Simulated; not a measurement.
# Gd₂BiO₂: which moments are parallel?

Gd₂BiO₂, tetragonal, space group I4/mmm (No. 139). Collinear spins, PBEsol+U. Arrows show the moments; their direction in space is only a way to draw them. Other atoms are drawn small. Thin lines mark a cell that repeats in the calculation.

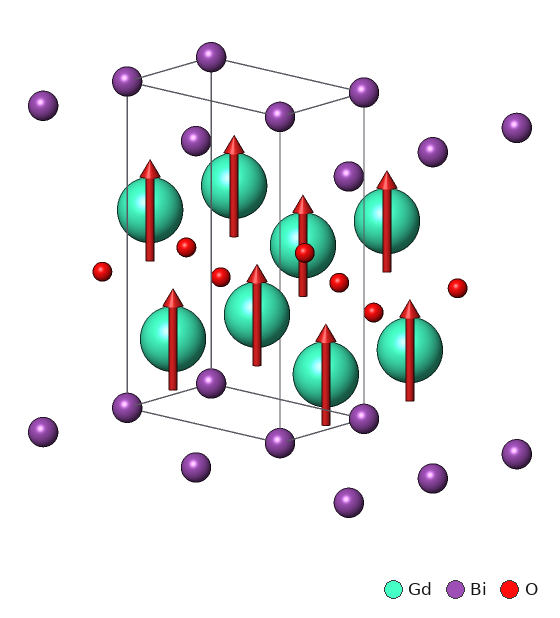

The Gd atoms carry 6.84 μB each, as the program attributes them to the atoms. All Gd moments point the same way: the order is ferromagnetic. Whether this order is the lowest in energy takes runs of other orders to tell.

Run time: 35 s on 4 threads of Arm Neoverse V1, shared host (SCF, PBEsol+U, spin-polarised, Gd2BiO2, 5 atoms, k-mesh 10×10×10, cutoff 420 eV).
